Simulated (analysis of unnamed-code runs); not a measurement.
# Formation energy of H_i in LiBr

An H interstitial, placed behind a Br atom, on its antibonding side (H_i) in LiBr (Fm3̄m), in a supercell of 54 atoms. The total energies were computed with PBEsol in Quantum ESPRESSO. Formation energies are given with chemical potentials of the pure elements. Each straight piece belongs to one charge state, whose charge is the slope; dots mark the transition levels.

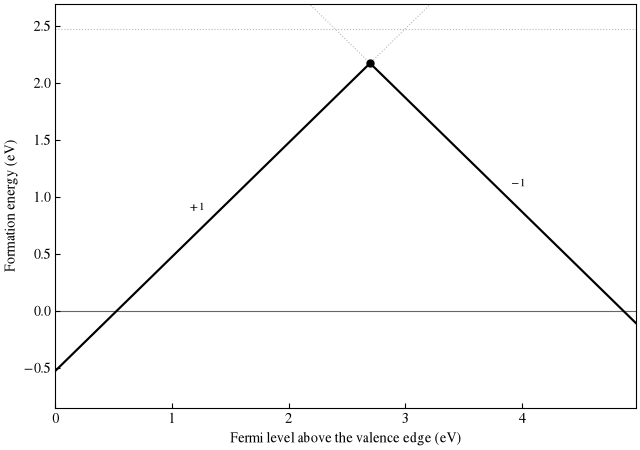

As the Fermi level rises through the gap, the lowest state goes +1 → −1. The transition level is ε(+1/−1) = 2.70 eV above the valence edge. 0 is never the lowest state: the defect goes from +1 straight to −1, which is called negative-U behaviour.

| charge state | formation energy at the valence edge (eV) | at the conduction edge (eV) |
| --- | --- | --- |
| +1 | −0.53 | 4.45 |
| 0 | 2.47 | 2.47 |
| −1 | 4.87 | −0.11 |

Charge states from +1 to −1 were run. Only this site was run; in some charge states another one may be lower. The corrections for finite cell size reach 0.18 eV. PBEsol gives a gap of 4.98 eV, probably less than the measured one, and it can misplace deep levels by an eV or more. The chemical potential of H is that of the pure element; where a compound with the host's elements holds it more firmly, the true limit is lower, which raises all these energies alike and leaves the levels alone.

Measured cost of this study's runs, whether or not they are used above (Li27HBr27, 55 atoms), on shared hosts:

| program | run | level | charge | k-mesh | cutoff | hardware | wall time |
| --- | --- | --- | --- | --- | --- | --- | --- |
| unnamed code | relaxation of atoms | PBEsol | -1 | 1×1×1 | 420 eV | 4 threads of Arm Neoverse V1 | 2 min |
| unnamed code | SCF | PBEsol | -1 | 2×2×2 | 420 eV | 4 threads of Arm Neoverse V1 | 57 s |
| unnamed code | relaxation of atoms | PBEsol | +1 | 1×1×1 | 420 eV | 4 threads of Arm Neoverse V1 | 90 s |
| unnamed code | relaxation of atoms | PBEsol, spin-polarised | 0 | 1×1×1 | 420 eV | 4 threads of Arm Neoverse V1 | 4.9 min |
| unnamed code | SCF | PBEsol | +1 | 2×2×2 | 420 eV | 4 threads of Arm Neoverse V1 | 57 s |
| unnamed code | SCF | PBEsol, spin-polarised | 0 | 2×2×2 | 420 eV | 4 threads of Arm Neoverse V1 | 2.3 min |
